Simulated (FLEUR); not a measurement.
## How all numerical settings together moves the magnetism of FeGe2

Aim: see how far the moments and order energies of FeGe2 move with all numerical settings together, and what each rung costs.

Main program and level: FLEUR MaX-R8.1; PBE; all-electron FLAPW, Dirac cores, scalar-relativistic bands.

### 1. Set-up

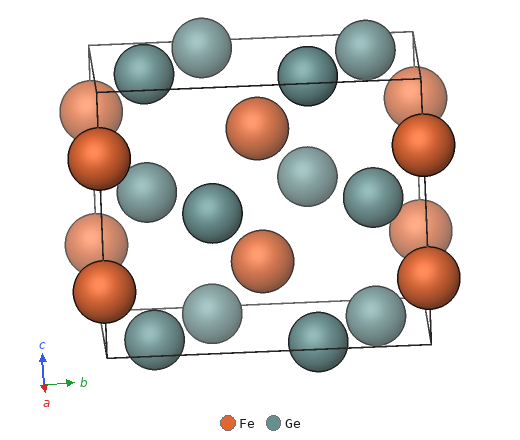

Start, viewed slightly off an axis; iron orange, germanium teal. This picture shows the conventional cell, with its axes. Some periodic images of atoms are drawn too.

Coordinates:

```cif
data_structure
_symmetry_space_group_name_H-M 'P 1'
_symmetry_Int_Tables_number 1
_cell_length_a 4.8505
_cell_length_b 4.8505
_cell_length_c 4.8505
_cell_angle_alpha 104.799
_cell_angle_beta 104.799
_cell_angle_gamma 119.285
_cell_volume 85.89
loop_
_atom_site_label
_atom_site_type_symbol
_atom_site_fract_x
_atom_site_fract_y
_atom_site_fract_z
_atom_site_occupancy
Fe1 Fe 0.75000 0.75000 0.00000 1
Fe2 Fe 0.25000 0.25000 0.00000 1
Ge3 Ge 0.15489 0.65489 0.80979 1
Ge4 Ge 0.34511 0.15489 0.50000 1
Ge5 Ge 0.65489 0.84511 0.50000 1
Ge6 Ge 0.84511 0.34511 0.19021 1
```

The cell comes from a database of computed structures and need not be the stable phase.

### 2. Rung 1 (Kmax 2.36 1/bohr, mesh 4×4×4), start ferro ++

Kmax, the angular cutoffs and the mesh rise along the ladder, not all at every rung.

inpgen writes inp.xml from crystal.txt; cutoffs, mixing, functional, smearing and local orbitals are then set in the file. The k list default-1 (kpts.xml, not shown) is a Γ-centred 4×4×4 mesh; where the ranks do not divide the number of points, some are split in two of half the weight.

inp.xml reads:

```
<?xml version="1.0" encoding="UTF-8" standalone="no"?>
<fleurInput fleurInputVersion="0.39">
   <comment>
      FeGe2
   </comment>
   <calculationSetup>
      <cutoffs Kmax="2.36" Gmax="7.1" GmaxXC="7.1" numbands="0"/>
      <scfLoop itmax="90" minDistance="0.00002" maxIterBroyd="15" imix="Anderson" alpha="0.05" precondParam="0.0" spinf="2.0" sdNocoIR="T"/>
      <coreElectrons ctail="T" frcor="F" kcrel="0" coretail_lmax="0"/>
      <xcFunctional name="pbe" relativisticCorrections="F"/>
      <magnetism jspins="2"/>
      <soc l_soc="F" theta="0.0" phi="0.0" spav="F"/>
      <expertModes spex="0" secvar="F"/>
      <geometryOptimization l_f="F" forcealpha="1.0" forcemix="BFGS" epsdisp="0.00001" epsforce="0.00001"/>
      <ldaU l_linMix="F" mixParam="0.05" spinf="1.0"/>
   </calculationSetup>
   <cell>
      <bzIntegration valenceElectrons="88.0" mode="hist" fermiSmearingEnergy="0.00110248">
         <kPointListSelection listName="default-1"/>
         <xi:include xmlns:xi="http://www.w3.org/2001/XInclude" href="kpts.xml"> </xi:include>
      </bzIntegration>
      <xi:include xmlns:xi="http://www.w3.org/2001/XInclude" href="sym.xml"> </xi:include>
      <bulkLattice scale="1.0">
         <bravaisMatrix>
            <row-1>   -5.5927513554663211     5.5927513554663211     4.6324803099200746</row-1>
            <row-2>    5.5927513554663211    -5.5927513554663211     4.6324803099200746</row-2>
            <row-3>    5.5927513554663211     5.5927513554663211    -4.6324803099200746</row-3>
         </bravaisMatrix>
      </bulkLattice>
   </cell>
   <atomSpecies>
      <species name="Iron (Fe) 2.800" element="Fe" atomicNumber="26">
         <mtSphere radius="2.26" gridPoints="747" logIncrement="0.016"/>
         <atomicCutoffs lmax="6" lnonsphr="4"/>
         <electronConfig flipSpins="F">
            <coreConfig>(1s1/2) (2s1/2) (2p1/2) (2p3/2)</coreConfig>
            <valenceConfig>(3s1/2) (3p1/2) (3p3/2) (4s1/2) (3d3/2) (3d5/2)</valenceConfig>
            <stateOccupation state="(3d3/2)" spinUp="1.4" spinDown="1.0"/>
            <stateOccupation state="(3d5/2)" spinUp="3.0" spinDown="0.6"/>
         </electronConfig>
         <energyParameters s="4" p="4" d="3" f="4"/>
         <lo type="SCLO" l="0" n="3" eDeriv="0"/>
         <lo type="SCLO" l="1" n="3" eDeriv="0"/>
      </species>
      <species name="Germanium (Ge)" element="Ge" atomicNumber="32">
         <mtSphere radius="2.44" gridPoints="807" logIncrement="0.015"/>
         <atomicCutoffs lmax="6" lnonsphr="4"/>
         <electronConfig flipSpins="F">
            <coreConfig>(1s1/2) (2s1/2) (2p1/2) (2p3/2) (3s1/2) (3p1/2) (3p3/2)</coreConfig>
            <valenceConfig>(4s1/2) (3d3/2) (3d5/2) (4p1/2) (4p3/2)</valenceConfig>
            <stateOccupation state="(4p1/2)" spinUp="0.333333" spinDown="0.333333"/>
            <stateOccupation state="(4p3/2)" spinUp="0.666667" spinDown="0.666667"/>
         </electronConfig>
         <energyParameters s="4" p="4" d="3" f="4"/>
      </species>
   </atomSpecies>
   <atomGroups>
      <atomGroup species="Iron (Fe) 2.800">
         <relPos label="                   1">-1.000/4.000 -1.000/4.000 .0000000000</relPos>
         <relPos label="                   2">1.000/4.000 1.000/4.000 .0000000000</relPos>
         <force calculate="T" relaxXYZ="TTT"/>
      </atomGroup>
      <atomGroup species="Germanium (Ge)">
         <relPos label="                   3">.1548926100 -.3451073900 -.1902147800</relPos>
         <relPos label="                   4">.3451073900 .1548926100 1.000/2.000</relPos>
         <relPos label="                   5">-.3451073900 -.1548926100 1.000/2.000</relPos>
         <relPos label="                   6">-.1548926100 .3451073900 .1902147800</relPos>
         <force calculate="T" relaxXYZ="TTT"/>
      </atomGroup>
   </atomGroups>
   <output dos="F" band="F" slice="F">
      <bandDOS minEnergy="-.5*Htr" maxEnergy="0.5*Htr" sigma="0.015" storeEVData="T"/>
      <plotting iplot="0" polar="F">
         <plot TwoD="T" vec1="  1.0  0.0  0.0" vec2="  0.0  1.0  0.0" vec3="  0.0  0.0  1.0" zero="  0.0  0.0  0.0" file="plot"/>
      </plotting>
      <moessbauerParams electricFieldGradient="F" isomerShift="F" coreHyperfine="F" valenceHyperfine="F"/>
   </output>
</fleurInput>
```

crystal.txt reads:

```
FeGe2
&input film=F cartesian=F /
-2.95955656360  2.95955656360  2.45140301000
2.95955656360  -2.95955656360  2.45140301000
2.95955656360  2.95955656360  -2.45140301000
1.8897261246
1.0 1.0 1.0

6
26 0.75000000000  0.75000000000  0.00000000000 : 2.800
26 0.25000000000  0.25000000000  0.00000000000 : 2.800
32 0.15489261000  0.65489261000  0.80978522000
32 0.34510739000  0.15489261000  0.50000000000
32 0.65489261000  0.84510739000  0.50000000000
32 0.84510739000  0.34510739000  0.19021478000

&kpt div1=4 div2=4 div3=4 gamma=T /
```

The run is started by

```bash
$ OMP_NUM_THREADS=1 inpgen -f crystal.txt > inpgen.log  # inp.xml is then edited as shown
$ OMP_NUM_THREADS=1 mpirun -n 4 fleur_MPI > fleur.log
```

The program printed:

```text
Welcome to FLEUR        (www.flapw.de)
      MaX-Release 8.1          (www.max-centre.eu)

 ========== k-point set info ==========
 Selected k-point list: default-1
 k-point list type: mesh
 0 x 0 x 0
 Number of k points: 16

 ------------Calculation Setup---------------------------
 Number of MPI-tasks      :            4
 Number of PE/node        :            4
 Number of OMP-threads    :            1
 k-points in parallel     :            4
 pe's per k-point         :            1
 No of k-point loops      :            4
 Eigenvalue solver        :       lapack
 Number of basis functions:          170
 Approximate size of matrices (H+S) per k-point:         0.000 GB
 --------------------------------------------------------
 Iteration:     1   Distance:      23.08850583 me/bohr^3
 Iteration:     2   Distance:      21.99473621 me/bohr^3
 Iteration:     3   Distance:      13.03047316 me/bohr^3
 Iteration:     4   Distance:       6.40029797 me/bohr^3
 Iteration:     5   Distance:       3.92935124 me/bohr^3
 Iteration:     6   Distance:       3.44784414 me/bohr^3
 Iteration:     7   Distance:       4.39477666 me/bohr^3
 Iteration:     8   Distance:       3.67706131 me/bohr^3
 Iteration:     9   Distance:       4.39621806 me/bohr^3
 Iteration:    10   Distance:       4.22848245 me/bohr^3
[... 15 iterations left out ...]
 Iteration:    26   Distance:       0.01483523 me/bohr^3
 Iteration:    27   Distance:       0.00136374 me/bohr^3
 Iteration:    28   Distance:       0.00123347 me/bohr^3
 Iteration:    29   Distance:       0.00043571 me/bohr^3
 Iteration:    30   Distance:       0.00042101 me/bohr^3
 Iteration:    31   Distance:       0.00015271 me/bohr^3
 Iteration:    32   Distance:       0.00009923 me/bohr^3
 Iteration:    33   Distance:       0.00004508 me/bohr^3
 Iteration:    34   Distance:       0.00003030 me/bohr^3
 Iteration:    35   Distance:       0.00001203 me/bohr^3

 ********************************************************************
 Run finished successfully
 Stop message:
   all done
 ********************************************************************

--- out.xml (last complete iteration) ---
<iteration numberForCurrentRun="   35" overallNumber="   35">
         [... left out ...]
         <bandgap value="0.0386096583" units="eV"/>
         <sumValenceSingleParticleEnergies value="-52.3068042935" units="Htr"/>
         <FermiEnergy value="0.3149367761" units="Htr"/>
         <valenceDensity>
            <mtCharges spin="1">
               <mtCharge atomType="1" total="7.8218452" s="1.1595340" p="3.1597634" d="3.4808363" f="0.0137421"/>
               <mtCharge atomType="2" total="6.2894105" s="0.6497288" p="0.6198957" d="4.9865590" f="0.0187778"/>
            </mtCharges>
            <mtCharges spin="2">
               <mtCharge atomType="1" total="6.9890679" s="1.1508819" p="3.1535607" d="2.6649263" f="0.0132825"/>
               <mtCharge atomType="2" total="6.3004891" s="0.6482222" p="0.6417267" d="4.9845827" f="0.0149032"/>
            </mtCharges>
            <spinDependentCharge spin="1" total="44.8429294" interstitial="4.0415971" mtSpheres="40.8013323"/>
            <spinDependentCharge spin="2" total="43.1570706" interstitial="3.9769786" mtSpheres="39.1800920"/>
            <totalCharge value="88.0000000000"/>
         </valenceDensity>
         [... left out ...]
         <magneticMomentsInMTSpheres units="muBohr">
            <globalMagMoment atomType="1" vec="0.00000   0.00000   0.83278"/>
            <localMagMoment atomType="1" vec="0.00000   0.00000   0.83278"/>
            <globalMagMoment atomType="2" vec="0.00000   0.00000  -0.01108"/>
            <localMagMoment atomType="2" vec="0.00000   0.00000  -0.01108"/>
         </magneticMomentsInMTSpheres>
         [... left out ...]
         <totalEnergy value="   -10940.9383578214" units="Htr">
            <sumOfEigenvalues value="    -6303.1909229397">
               <coreElectrons value="-6250.8841186462"/>
               <valenceElectrons value="-52.3068042935"/>
            </sumOfEigenvalues>
            <densityCoulombPotentialIntegral value="-16896.3543918236"/>
            <densityEffectivePotentialIntegral value="-17455.8955828327"/>
            <chargeDenXCDenIntegral value="-430.4083948199"/>
            <FockExchangeEnergyValence value="0.0000000000"/>
            <FockExchangeEnergyCore value="0.0000000000"/>
         [... left out ...]
            <tkbTimesEntropy value="0.0004552997"/>
            <freeEnergy value="-10940.9388131211"/>
            <extrapolationTo0K value="-10940.9385854712"/>
         </totalEnergy>
         <densityConvergence units="me/bohr^3">
            <chargeDensity spin="1" distance="0.0000047793"/>
            <chargeDensity spin="2" distance="0.0000096893"/>
            <overallChargeDensity distance="0.0000120349"/>
            <spinDensity distance="0.0000094133"/>
         </densityConvergence>
      </iteration>
```

Run time: 12 s. Hardware: 4 MPI ranks of Intel Xeon Platinum 8488C (Sapphire Rapids), shared host; peak memory 0.21 GiB.

Spin moment in the muffin-tin sphere by atom:

```tsv
atom	spin moment in the muffin-tin sphere (μB)
Fe1	0.833
Fe2	0.833
Ge3	-0.011
Ge4	-0.011
Ge5	-0.011
Ge6	-0.011
```

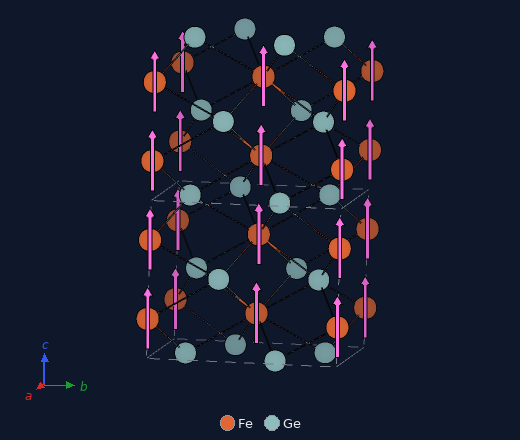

Spin moment in the muffin-tin sphere as arrows, the longest 0.833 μB. Up and down stand for the sign. Arrows give size and sign along the axis of quantisation, drawn up and down the page. 1×1×2 conventional cells are drawn. Some periodic images of atoms are drawn too.

Read from the output:

```
free energy                                                       : -297718.1119 eV
program's band gap on this mesh (in a metal only a level spacing) : 0.03861 eV
magnetization                                                     : 1.686 μB
final state                                                       : ferromagnetic
```

After 35 cycles the largest moment stands at 0.833 μB.

### 3. Rung 1 (Kmax 2.36 1/bohr, mesh 4×4×4), start antiferro +-

The second start gives the energy difference between the two end states, the quantity that is followed up the ladder.

Changes to inp.xml since step 2:

```diff
@@ -44,2 +44,15 @@
       </species>
+      <species name="Iron (Fe) -2.800" element="Fe" atomicNumber="26">
+         <mtSphere radius="2.26" gridPoints="747" logIncrement="0.016"/>
+         <atomicCutoffs lmax="6" lnonsphr="4"/>
+         <electronConfig flipSpins="F">
+            <coreConfig>(1s1/2) (2s1/2) (2p1/2) (2p3/2)</coreConfig>
+            <valenceConfig>(3s1/2) (3p1/2) (3p3/2) (4s1/2) (3d3/2) (3d5/2)</valenceConfig>
+            <stateOccupation state="(3d3/2)" spinUp="1.0" spinDown="1.4"/>
+            <stateOccupation state="(3d5/2)" spinUp="0.6" spinDown="3.0"/>
+         </electronConfig>
+         <energyParameters s="4" p="4" d="3" f="4"/>
+         <lo type="SCLO" l="0" n="3" eDeriv="0"/>
+         <lo type="SCLO" l="1" n="3" eDeriv="0"/>
+      </species>
       <species name="Germanium (Ge)" element="Ge" atomicNumber="32">
@@ -59,2 +72,5 @@
          <relPos label="                   1">-1.000/4.000 -1.000/4.000 .0000000000</relPos>
+         <force calculate="T" relaxXYZ="TTT"/>
+      </atomGroup>
+      <atomGroup species="Iron (Fe) -2.800">
          <relPos label="                   2">1.000/4.000 1.000/4.000 .0000000000</relPos>
```

Changes to crystal.txt since step 2:

```diff
@@ -10,3 +10,3 @@
 26 0.75000000000  0.75000000000  0.00000000000 : 2.800
-26 0.25000000000  0.25000000000  0.00000000000 : 2.800
+26 0.25000000000  0.25000000000  0.00000000000 : -2.800
 32 0.15489261000  0.65489261000  0.80978522000
```

The program printed:

```text
[banner, memory and clock lines left out]
Welcome to FLEUR        (www.flapw.de)
      MaX-Release 8.1          (www.max-centre.eu)

 ========== k-point set info ==========
 Selected k-point list: default-1
 k-point list type: mesh
 0 x 0 x 0
 Number of k points: 16

 [... set-up left out ...]
 Iteration:     1   Distance:      23.52495222 me/bohr^3
 Iteration:     2   Distance:      22.20860958 me/bohr^3
 Iteration:     3   Distance:      12.73800457 me/bohr^3
 Iteration:     4   Distance:      12.68535327 me/bohr^3
 Iteration:     5   Distance:       7.59582441 me/bohr^3
 Iteration:     6   Distance:       3.57007922 me/bohr^3
 Iteration:     7   Distance:       4.04973681 me/bohr^3
 Iteration:     8   Distance:       2.95019324 me/bohr^3
[... lines left out ...]
[... 23 iterations left out ...]
[... lines left out ...]
 Iteration:    38   Distance:       0.00176233 me/bohr^3
 Iteration:    39   Distance:       0.00082803 me/bohr^3
 Iteration:    40   Distance:       0.00078716 me/bohr^3
 Iteration:    41   Distance:       0.00009685 me/bohr^3
 Iteration:    42   Distance:       0.00006037 me/bohr^3
 Iteration:    43   Distance:       0.00001164 me/bohr^3

 ********************************************************************
 Run finished successfully
 Stop message:
   all done
 ********************************************************************

--- out.xml (last complete iteration) ---
<iteration numberForCurrentRun="   43" overallNumber="   43">
         [... left out ...]
         <bandgap value="0.0000000000" units="eV"/>
         <sumValenceSingleParticleEnergies value="-52.2403329279" units="Htr"/>
         <FermiEnergy value="0.3142830715" units="Htr"/>
         [... left out ...]
         <magneticMomentsInMTSpheres units="muBohr">
            <globalMagMoment atomType="1" vec="0.00000   0.00000   0.00000"/>
            <globalMagMoment atomType="2" vec="0.00000   0.00000   0.00000"/>
            <globalMagMoment atomType="3" vec="0.00000   0.00000   0.00000"/>
         </magneticMomentsInMTSpheres>
         [... left out ...]
         <totalEnergy value="   -10940.9321924671" units="Htr">
            <sumOfEigenvalues value="    -6303.1406352743">
               <coreElectrons value="-6250.9003023464"/>
               <valenceElectrons value="-52.2403329279"/>
            </sumOfEigenvalues>
         [... left out ...]
            <freeEnergy value="-10940.9329455735"/>
            <extrapolationTo0K value="-10940.9325690203"/>
         </totalEnergy>
         <densityConvergence units="me/bohr^3">
            <chargeDensity spin="1" distance="0.0000052016"/>
            <chargeDensity spin="2" distance="0.0000094868"/>
            <overallChargeDensity distance="0.0000099339"/>
            <spinDensity distance="0.0000116375"/>
         </densityConvergence>
      </iteration>
```

Run time: 18 s. Hardware: 4 MPI ranks; peak memory 0.29 GiB; 69 s of CPU time.

The spin moment in the muffin-tin sphere vanishes on all atoms.

Numbers from this step:

| Property | Result |
| --- | --- |
| free energy | -297717.9523 eV |
| program's band gap on this mesh (in a metal only a level spacing) | 0 eV |
| final state | non-magnetic |

This start lies +79.8 meV a seeded atom from the first; its moments have collapsed.

(Continued in part 2 of 3.)

[Logs and program files are shortened in this print: banners, set-up blocks, solver, clock and traceback lines can be left out without a mark of their own.]

[Logs are printed without paths, hosts, clocks, repeated set-up lines and the standing remarks that a program may print on its own settings, such as how far it seeks lower states.]

[Hosts, paths, dates, database ids (printed as entryN), source tags and the programs' standing remarks are cut or masked in the printed files.]

[Where a cell is said to come from a database of computed structures, the database is the Materials Project.]
